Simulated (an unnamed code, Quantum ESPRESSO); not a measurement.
**MgTl (Pm-3m): zone-centre phonons**

Aim: the zone-centre modes of MgTl (Pm-3m).

Method: DFT PBEsol, scalar-relativistic, plane waves, PseudoDojo norm-conserving pseudopotentials, in Quantum ESPRESSO 7.5.

The database entry behind the starting cell differs from later determinations by our own check (0.1 to 0.3 % short, probably kX units), so it need not match the best structure at ambient conditions.

### 1. Starting point

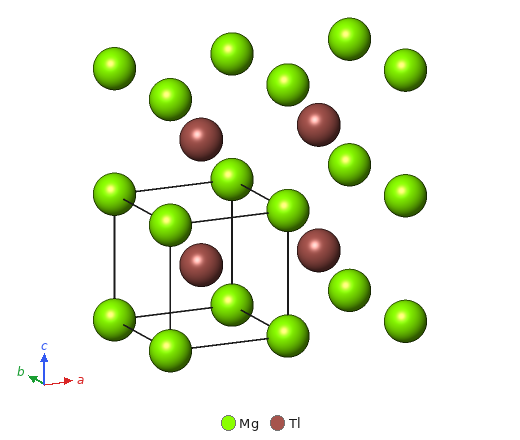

Start, viewed from a free direction; magnesium green, thallium brown. 2×1×2 cells are drawn. Some periodic images of atoms are drawn too.

Coordinates:

```cif
data_structure
_symmetry_space_group_name_H-M 'P 1'
_symmetry_Int_Tables_number 1
_cell_length_a 3.6280
_cell_length_b 3.6280
_cell_length_c 3.6280
_cell_angle_alpha 90.000
_cell_angle_beta 90.000
_cell_angle_gamma 90.000
_cell_volume 47.75
loop_
_atom_site_label
_atom_site_type_symbol
_atom_site_fract_x
_atom_site_fract_y
_atom_site_fract_z
_atom_site_occupancy
Mg1 Mg 0.00000 0.00000 0.00000 1
Tl2 Tl 0.50000 0.50000 0.50000 1
```

### 2. A probe with smearing

Before anything dear is run, a loose run with smearing shows whether this is a metal and how far the cell is from rest.

The input, probe.in:

```
&CONTROL
  calculation = 'scf'
  prefix      = 'x'
  outdir      = './tmp'
  pseudo_dir  = './pseudo'
  tprnfor     = .true.
  tstress     = .true.
  verbosity   = 'high'
/
&SYSTEM
  ibrav       = 1
  celldm(1)   = 6.85592638
  nat         = 2
  ntyp        = 2
  ecutwfc     = 84.0
  occupations = 'smearing'
  smearing    = 'gaussian'
  degauss     = 0.01
/
&ELECTRONS
  conv_thr         = 1.0d-07
  mixing_beta      = 0.7
  electron_maxstep = 100
/
ATOMIC_SPECIES
 Mg     24.3050  Mg.upf
 Tl    204.3800  Tl.upf
ATOMIC_POSITIONS crystal
 Mg     0.000000000   0.000000000   0.000000000
 Tl     0.500000000   0.500000000   0.500000000
K_POINTS automatic
 6 6 6 0 0 0
```

Command:

```sh
> OMP_NUM_THREADS=1 mpirun -n 4 pw.x -nk 4 -in probe.in > probe.out
```

The program printed:

```text
[banners, grids, parts of the stress and lines that vanish by symmetry left out]
Program PWSCF v.7.5
     bravais-lattice index     =            1
     lattice parameter (alat)  =       6.8559  a.u.
[...]
kinetic-energy cutoff     =      84.0000  Ry
     charge density cutoff     =     336.0000  Ry
     scf convergence threshold =      1.0E-07
[...]
Exchange-correlation= PBESOL
                           (   1   4  10   8   0   0   0)
[...]
48 Sym. Ops., with inversion, found
[...]
(     0          1          0      )
                  (     0          0          1      )
[...]
(  0.0000000  1.0000000  0.0000000 )
                  (  0.0000000  0.0000000  1.0000000 )
[...]
(     0         -1          0      )
                  (     0          0          1      )
[...]
(  0.0000000 -1.0000000  0.0000000 )
[...]
(     0          0          1      )
                  (     1          0          0      )
[...]
( -1.0000000  0.0000000  0.0000000 )
                  (  0.0000000  1.0000000  0.0000000 )
[...]
number of k points=    20  Gaussian smearing, width (Ry)=  0.0100
[...]
End of self-consistent calculation
[...]
the Fermi energy is     9.4439 ev
!    total energy              =    -240.00432897 Ry
[...]
convergence has been achieved in   5 iterations
[...]
atom    1 type  1   force =     0.00000000    0.00000000    0.00000000
     atom    2 type  2   force =     0.00000000    0.00000000    0.00000000
[...]
Total force =     0.000000     Total SCF correction =     0.000000
[...]
total   stress  (Ry/bohr**3)                   (kbar)     P=        2.09
[...]
XML data file, charge density, pseudopotentials, collected wavefunctions

   JOB DONE.
```

Wall time 4.7 s (4 MPI ranks of Arm Neoverse V1, shared host); 18 s of CPU time.

Read from the output:

| Item | Value |
| --- | --- |
| volume per atom | 23.88 Å³ |
| pressure | 0.209 GPa |
| gap on the k-mesh | 0 eV |

No gap opens on this mesh, so smearing is kept; the start stands at 0.21 GPa.

### 3. Relaxation

The harmonic expansion starts where the forces on the atoms vanish, and stress shifts the frequencies, so cell and atoms are relaxed with tight thresholds.

The input, relax.in:

```
&CONTROL
  calculation   = 'vc-relax'
  prefix        = 'x'
  outdir        = './tmp'
  pseudo_dir    = './pseudo'
  tprnfor       = .true.
  tstress       = .true.
  forc_conv_thr = 2.0d-05
  etot_conv_thr = 1.0d-07
  nstep         = 40
/
&SYSTEM
  ibrav       = 1
  celldm(1)   = 6.85592638
  nat         = 2
  ntyp        = 2
  ecutwfc     = 84.0
  occupations = 'smearing'
  smearing    = 'mv'
  degauss     = 0.02
/
&ELECTRONS
  conv_thr         = 1.0d-11
  mixing_beta      = 0.7
  electron_maxstep = 100
/
&IONS
/
&CELL
  press_conv_thr = 0.1
/
ATOMIC_SPECIES
 Mg     24.3050  Mg.upf
 Tl    204.3800  Tl.upf
ATOMIC_POSITIONS crystal
 Mg     0.000000000   0.000000000   0.000000000
 Tl     0.500000000   0.500000000   0.500000000
K_POINTS automatic
 8 8 8 0 0 0
```

Command:

```sh
> OMP_NUM_THREADS=1 mpirun -n 4 pw.x -nk 4 -in relax.in > relax.out
```

The program printed:

```text
[banners, grids, parts of the stress and lines that vanish by symmetry left out]
[banner, memory and clock lines left out]
Program PWSCF v.7.5

[...]
kinetic-energy cutoff     =      84.0000  Ry
     charge density cutoff     =     336.0000  Ry
     scf convergence threshold =      1.0E-11
[...]
energy convergence thresh.=      1.0E-07
     force convergence thresh. =      2.0E-05
     press convergence thresh. =      1.0E-01
     Exchange-correlation= PBESOL
                           (   1   4  10   8   0   0   0)
[...]
48 Sym. Ops., with inversion, found
[...]
number of k points=    35  Marzari-Vanderbilt smearing, width (Ry)=  0.0200
[...]
End of self-consistent calculation
[...]
the Fermi energy is     9.4968 ev
!    total energy              =    -240.00300021 Ry
[...]
convergence has been achieved in   8 iterations
[...]
atom    1 type  1   force =     0.00000000    0.00000000    0.00000000
     atom    2 type  2   force =     0.00000000    0.00000000    0.00000000
     Total force =     0.000000     Total SCF correction =     0.000000
[...]
total   stress  (Ry/bohr**3)                   (kbar)     P=       -4.16
[...]
number of bfgs steps    =   0
[...]
CELL_PARAMETERS (alat=  6.85592638)
[...]
ATOMIC_POSITIONS (crystal)
Mg               0.0000000000        0.0000000000        0.0000000000
Tl               0.5000000000        0.5000000000        0.5000000000
[...]
New effective cutoffs (rho, wfc):  336.44   84.11
[...]
End of self-consistent calculation
[...]
the Fermi energy is     9.5246 ev
!    total energy              =    -240.00301759 Ry
[...]
convergence has been achieved in   5 iterations
[...]
atom    1 type  1   force =     0.00000000    0.00000000    0.00000000
     atom    2 type  2   force =     0.00000000    0.00000000    0.00000000
     Total force =     0.000000     Total SCF correction =     0.000000
[...]
total   stress  (Ry/bohr**3)                   (kbar)     P=       -3.32
[...]
number of bfgs steps    =   1
[...]
CELL_PARAMETERS (alat=  6.85592638)
[...]
ATOMIC_POSITIONS (crystal)
Mg               0.0000000000        0.0000000000        0.0000000000
Tl               0.5000000000        0.5000000000        0.5000000000
[...]
New effective cutoffs (rho, wfc):  337.15   84.29
[...]
End of self-consistent calculation
[...]
the Fermi energy is     9.5665 ev
!    total energy              =    -240.00303620 Ry
[...]
convergence has been achieved in   6 iterations
[...]
atom    1 type  1   force =     0.00000000    0.00000000    0.00000000
     atom    2 type  2   force =     0.00000000    0.00000000    0.00000000
     Total force =     0.000000     Total SCF correction =     0.000000
[...]
total   stress  (Ry/bohr**3)                   (kbar)     P=       -2.03
[...]
number of bfgs steps    =   2
[...]
CELL_PARAMETERS (alat=  6.85592638)
[...]
ATOMIC_POSITIONS (crystal)
[...]
New effective cutoffs (rho, wfc):  338.23   84.56
[...]
End of self-consistent calculation
[...]
the Fermi energy is     9.6297 ev
!    total energy              =    -240.00304713 Ry
[...]
convergence has been achieved in   6 iterations
[...]
atom    1 type  1   force =     0.00000000    0.00000000    0.00000000
     atom    2 type  2   force =     0.00000000    0.00000000    0.00000000
     Total force =     0.000000     Total SCF correction =     0.000000
[...]
total   stress  (Ry/bohr**3)                   (kbar)     P=       -0.06
[...]
number of bfgs steps    =   3
[...]
CELL_PARAMETERS (alat=  6.85592638)
[...]
ATOMIC_POSITIONS (crystal)
[...]
New effective cutoffs (rho, wfc):  338.26   84.57
[...]
End of self-consistent calculation
[...]
the Fermi energy is     9.6317 ev
!    total energy              =    -240.00304714 Ry
[...]
convergence has been achieved in   4 iterations
[...]
atom    1 type  1   force =     0.00000000    0.00000000    0.00000000
     atom    2 type  2   force =     0.00000000    0.00000000    0.00000000
     Total force =     0.000000     Total SCF correction =     0.000000
[...]
total   stress  (Ry/bohr**3)                   (kbar)     P=        0.00
[...]
bfgs converged in   5 scf cycles and   4 bfgs steps
[...]
End of BFGS Geometry Optimization
     Final enthalpy           =    -240.0030471378 Ry
     File ./tmp/x.bfgs deleted, as requested
[...]
CELL_PARAMETERS (alat=  6.85592638)
[...]
ATOMIC_POSITIONS (crystal)
Mg               0.0000000000        0.0000000000        0.0000000000
Tl               0.5000000000        0.5000000000        0.5000000000
[...]
Final scf calculation at the relaxed structure.
[...]
kinetic-energy cutoff     =      84.0000  Ry
     charge density cutoff     =     336.0000  Ry
     scf convergence threshold =      1.0E-13
[...]
press convergence thresh. =      1.0E-01
     Exchange-correlation= PBESOL
                           (   1   4  10   8   0   0   0)
[...]
48 Sym. Ops., with inversion, found
[...]
number of k points=    35  Marzari-Vanderbilt smearing, width (Ry)=  0.0200
[...]
c_bands:  1 eigenvalues not converged
[...]
End of self-consistent calculation
[...]
the Fermi energy is     9.6317 ev
!    total energy              =    -240.00305532 Ry
[...]
convergence has been achieved in   9 iterations
[...]
atom    1 type  1   force =     0.00000000    0.00000000    0.00000000
     atom    2 type  2   force =     0.00000000    0.00000000    0.00000000
     Total force =     0.000000     Total SCF correction =     0.000000
[...]
total   stress  (Ry/bohr**3)                   (kbar)     P=       -0.02
[...]
XML data file, charge density, pseudopotentials, collected wavefunctions
```

The job ended after 45 s (4 MPI ranks).

Relaxation path:

| step | energy less that of the first step (eV) | largest force (eV/Å) | pressure (GPa) | volume (Å³) |
| --- | --- | --- | --- | --- |
| 1 | 0.0000 | 0.0000 | -0.42 | 47.75 |
| 2 | -0.0002 | 0.0000 | -0.33 | 47.65 |
| 3 | -0.0005 | 0.0000 | -0.20 | 47.50 |
| 4 | -0.0006 | 0.0000 | -0.01 | 47.27 |
| 5 | -0.0006 | 0.0000 | 0.00 | 47.27 |
| 6 | -0.0008 | 0.0000 | 0.00 | 47.27 |

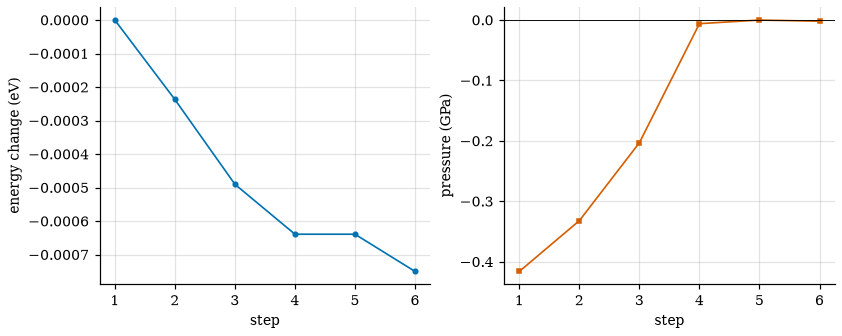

Energy and pressure along the relaxation.

| conventional cell, symmetrised | before | after | change |
| --- | --- | --- | --- |
| a (Å) | 3.628 | 3.616 | -0.3 % |
| b (Å) | 3.628 | 3.616 | -0.3 % |
| c (Å) | 3.628 | 3.616 | -0.3 % |
| volume (Å³/atom) | 23.88 | 23.63 | -1.0 % |

Final coordinates:

```cif
data_structure
_symmetry_space_group_name_H-M 'P 1'
_symmetry_Int_Tables_number 1
_cell_length_a 3.6156
_cell_length_b 3.6156
_cell_length_c 3.6156
_cell_angle_alpha 90.000
_cell_angle_beta 90.000
_cell_angle_gamma 90.000
_cell_volume 47.27
loop_
_atom_site_label
_atom_site_type_symbol
_atom_site_fract_x
_atom_site_fract_y
_atom_site_fract_z
_atom_site_occupancy
Mg1 Mg 0.00000 0.00000 0.00000 1
Tl2 Tl 0.50000 0.50000 0.50000 1
```

The last row of the table of steps is pw.x's closing run on a basis chosen anew for the final cell, so its energy can jump.

This step gave:

```yaml
volume_per_atom: 23.63 Å³
pressure: -0.002 GPa
```

The volume changes by -1.0 % from the cell with which this run began.

### 4. Ground state

The response is built on this ground state, so it is converged far tighter than an energy would need. Smearing stays on, as the first look found no gap above 0.3 eV.

The input, scf.in:

```
&CONTROL
  calculation = 'scf'
  prefix      = 'x'
  outdir      = './tmp'
  pseudo_dir  = './pseudo'
  tprnfor     = .true.
  tstress     = .true.
/
&SYSTEM
  ibrav       = 1
  celldm(1)   = 6.83254484
  nat         = 2
  ntyp        = 2
  ecutwfc     = 84.0
  occupations = 'smearing'
  smearing    = 'mv'
  degauss     = 0.02
/
&ELECTRONS
  conv_thr         = 1.0d-12
  mixing_beta      = 0.7
  electron_maxstep = 100
/
ATOMIC_SPECIES
 Mg     24.3050  Mg.upf
 Tl    204.3800  Tl.upf
ATOMIC_POSITIONS crystal
 Mg     0.000000000   0.000000000   0.000000000
 Tl     0.500000000   0.500000000   0.500000000
K_POINTS automatic
 8 8 8 0 0 0
```

Command:

```sh
> OMP_NUM_THREADS=1 mpirun -n 4 pw.x -nk 4 -in scf.in > scf.out
```

The program printed:

```text
[banners, grids, parts of the stress and lines that vanish by symmetry left out]
[banner, memory and clock lines left out]
Program PWSCF v.7.5

[...]
kinetic-energy cutoff     =      84.0000  Ry
     charge density cutoff     =     336.0000  Ry
     scf convergence threshold =      1.0E-12
[...]
Exchange-correlation= PBESOL
                           (   1   4  10   8   0   0   0)
[...]
48 Sym. Ops., with inversion, found
[...]
number of k points=    35  Marzari-Vanderbilt smearing, width (Ry)=  0.0200
[...]
End of self-consistent calculation
[...]
the Fermi energy is     9.6317 ev
!    total energy              =    -240.00305532 Ry
[...]
convergence has been achieved in   8 iterations
[...]
atom    1 type  1   force =     0.00000000    0.00000000    0.00000000
     atom    2 type  2   force =     0.00000000    0.00000000    0.00000000
     Total force =     0.000000     Total SCF correction =     0.000000
[...]
total   stress  (Ry/bohr**3)                   (kbar)     P=       -0.02
[...]
XML data file, charge density, pseudopotentials, collected wavefunctions
```

It took 7.9 s on 4 MPI ranks.

The cell stands at -0.002 GPa, close enough for phonons.

### 5. Linear response at Γ

At q = 0 one unit cell holds all displacements; symmetry groups them into irreducible representations that are solved one by one. With smeared occupations no response to a homogeneous field can be asked.

The input, ph.in:

```
phonons
&INPUTPH
  prefix       = 'x'
  outdir       = './tmp'
  fildyn       = 'g.dyn'
  tr2_ph       = 1.0d-18
  alpha_mix(1) = 0.4
  nmix_ph      = 8
/
0.000000000 0.000000000 0.000000000
```

Command:

```sh
> OMP_NUM_THREADS=1 mpirun -n 4 ph.x -nk 4 -in ph.in > ph.out
```

The program printed:

```text
[banners, grids, parts of the stress and lines that vanish by symmetry left out]
[banner, memory and clock lines left out]
Program PHONON v.7.5

     ./tmp/x.save/

     IMPORTANT: XC functional enforced from input :
     Exchange-correlation= PBESOL
                           (   1   4  10   8   0   0   0)
     Any further DFT definition will be discarded
     Please, verify this is what you really want

     G-vector sticks info

     Reading collected, re-writing distributed wavefunctions in ./tmp/

     Number and degeneracy of irreps per q-point
       N         xq(1)         xq(2)         xq(3)   N irreps
       1   0.000000000   0.000000000   0.000000000       2
        3   3

     Calculation of q =    0.0000000   0.0000000   0.0000000

     phonons

     bravais-lattice index     =            1
     lattice parameter (alat)  =       6.8325  a.u.
     unit-cell volume          =     318.9683 (a.u.)^3
     number of atoms/cell      =            2
     number of atomic types    =            2
     kinetic-energy cut-off    =      84.0000  Ry
     charge density cut-off    =     336.0000  Ry
     convergence threshold     =      1.0E-18
     beta                      =       0.4000
     number of iterations used =            8
     Exchange-correlation= PBESOL
                           (   1   4  10   8   0   0   0)

     celldm(1)=    6.83254  celldm(2)=    0.00000  celldm(3)=    0.00000
     celldm(4)=    0.00000  celldm(5)=    0.00000  celldm(6)=    0.00000

     crystal axes: (cart. coord. in units of alat)
               a(1) = (  1.0000  0.0000  0.0000 )
               a(2) = (  0.0000  1.0000  0.0000 )
               a(3) = (  0.0000  0.0000  1.0000 )

     reciprocal axes: (cart. coord. in units 2 pi/alat)
               b(1) = (  1.0000  0.0000  0.0000 )
               b(2) = (  0.0000  1.0000  0.0000 )
               b(3) = (  0.0000  0.0000  1.0000 )

     Atoms inside the unit cell:

     Cartesian axes

     site n.  atom      mass           positions (alat units)
        1  Mg     24.3050   tau(    1) = (    0.00000    0.00000    0.00000  )
        2  Tl    204.3800   tau(    2) = (    0.50000    0.50000    0.50000  )

     Computing dynamical matrix for
                    q = (   0.0000000   0.0000000   0.0000000 )

     49 Sym.Ops. (with q -> -q+G )

     G cutoff =  397.3237  (  33131 G-vectors)     FFT grid: ( 40, 40, 40)

     number of k points=    35  Marzari-Vanderbilt smearing, width (Ry)=  0.0200
                       cart. coord. in units 2pi/alat
        k(    1) = (   0.0000000   0.0000000   0.0000000), wk =   0.0039062
        k(    2) = (   0.0000000   0.0000000   0.1250000), wk =   0.0234375
        k(    3) = (   0.0000000   0.0000000   0.2500000), wk =   0.0234375
        [... further k-points left out ...]

     PseudoPot. # 1 for Mg read from file:
     ./pseudo/Mg.upf
     Pseudo is Norm-conserving, Zval = 10.0
     Using radial grid of 1510 points,  4 beta functions with:
                l(1) =   0
                l(2) =   0
                l(3) =   1
                l(4) =   1

     PseudoPot. # 2 for Tl read from file:
     ./pseudo/Tl.upf
     Pseudo is Norm-conserving + core correction, Zval = 13.0
     Using radial grid of 2008 points,  6 beta functions with:
                l(1) =   0
                l(2) =   0
                l(3) =   1
                l(4) =   1
                l(5) =   2
                l(6) =   2

     Mode symmetry, O_h (m-3m)  point group:

     Atomic displacements:
     There are    2 irreducible representations

     Representation     1      3 modes -  To be done

     Representation     2      3 modes -  To be done

     Alpha used in Ewald sum =   2.8000

     Representation #   1 modes #   1   2   3

     Self-consistent Calculation
      thresh= 1.000E-02 alpha_mix =  0.400 |ddv_scf|^2 =  2.531E-06
      thresh= 1.591E-04 alpha_mix =  0.400 |ddv_scf|^2 =  7.640E-09
      thresh= 8.741E-06 alpha_mix =  0.400 |ddv_scf|^2 =  2.326E-09
      thresh= 4.823E-06 alpha_mix =  0.400 |ddv_scf|^2 =  3.363E-11
      thresh= 5.799E-07 alpha_mix =  0.400 |ddv_scf|^2 =  9.754E-13
      thresh= 9.876E-08 alpha_mix =  0.400 |ddv_scf|^2 =  5.593E-14
      thresh= 2.365E-08 alpha_mix =  0.400 |ddv_scf|^2 =  2.898E-15
      thresh= 5.383E-09 alpha_mix =  0.400 |ddv_scf|^2 =  1.666E-17
      thresh= 4.082E-10 alpha_mix =  0.400 |ddv_scf|^2 =  1.698E-18
      thresh= 1.303E-10 alpha_mix =  0.400 |ddv_scf|^2 =  2.375E-20

     End of self-consistent calculation

     Convergence has been achieved

     Representation #   2 modes #   4   5   6

     Self-consistent Calculation
      thresh= 1.000E-02 alpha_mix =  0.400 |ddv_scf|^2 =  2.171E-06
      thresh= 1.473E-04 alpha_mix =  0.400 |ddv_scf|^2 =  2.899E-07
      thresh= 5.385E-05 alpha_mix =  0.400 |ddv_scf|^2 =  1.049E-08
      thresh= 1.024E-05 alpha_mix =  0.400 |ddv_scf|^2 =  9.599E-10
      thresh= 3.098E-06 alpha_mix =  0.400 |ddv_scf|^2 =  1.563E-11
      thresh= 3.954E-07 alpha_mix =  0.400 |ddv_scf|^2 =  1.256E-13
      thresh= 3.544E-08 alpha_mix =  0.400 |ddv_scf|^2 =  4.496E-15
      thresh= 6.705E-09 alpha_mix =  0.400 |ddv_scf|^2 =  5.785E-18
      thresh= 2.405E-10 alpha_mix =  0.400 |ddv_scf|^2 =  1.756E-18
      thresh= 1.325E-10 alpha_mix =  0.400 |ddv_scf|^2 =  1.136E-20

     End of self-consistent calculation

     Convergence has been achieved

     Number of q in the star =    1
     List of q in the star:
          1   0.000000000   0.000000000   0.000000000

     Diagonalizing the dynamical matrix

     q = (    0.000000000   0.000000000   0.000000000 )

 **************************************************************************
     freq (    1) =       0.460599 [THz] =      15.363916 [cm-1]
     freq (    2) =       0.460599 [THz] =      15.363916 [cm-1]
     freq (    3) =       0.460599 [THz] =      15.363916 [cm-1]
     freq (    4) =       4.781312 [THz] =     159.487394 [cm-1]
     freq (    5) =       4.781312 [THz] =     159.487394 [cm-1]
     freq (    6) =       4.781312 [THz] =     159.487394 [cm-1]
 **************************************************************************

     Mode symmetry, O_h (m-3m)  point group:

     freq (   1-   3) =         15.4  [cm-1]   --> T_1u G_15  G_4- I
     freq (   4-   6) =        159.5  [cm-1]   --> T_1u G_15  G_4- I
```

Wall time 2.1 min (4 MPI ranks); 8.6 min of CPU time.

Read from the output:

```yaml
largest_acoustic_frequency_at_the_zone_centre_before_the_sum_rule: 15.36 cm⁻¹
highest_optical_zone_centre_mode_no_lo_to_term: 159.5 cm⁻¹
lowest_optical_zone_centre_mode: 159.5 cm⁻¹
```

Optical modes; normalised displacements of the dynamical-matrix file. Modes at Γ, with each element's share of the kinetic energy:

| mode | frequency (cm⁻¹) | symmetry | Mg % | Tl % |
| --- | --- | --- | --- | --- |
| 1 | 159.5 | T1u | 91 | 9 |
| 2 | 159.5 | T1u | 91 | 9 |
| 3 | 159.5 | T1u | 91 | 9 |

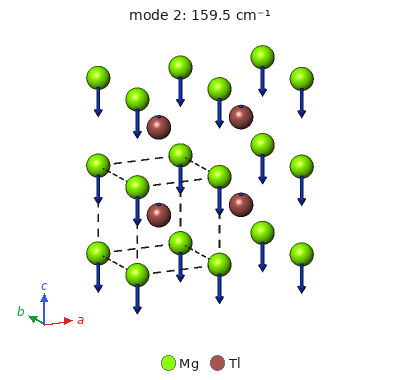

Displacement patterns of mode 2 at Γ; arrows are exaggerated. 2×1×2 cells are drawn. Some periodic images of atoms are drawn too.

The acoustic modes at Γ come out as far as 15.4 cm⁻¹ from zero, where they should vanish, a sizeable error of basis and grid or of the response kernel of this functional.

[end of part 1 of 2]

[Host names and launcher messages were left out of these logs when they were recorded.]

[Logs are printed without paths, hosts, clocks, repeated set-up lines and the standing remarks that a program may print on its own settings, such as how far it seeks lower states.]

[Hosts, paths, dates, database ids (printed as entryN), source tags and the programs' standing remarks are cut or masked in the printed files.]
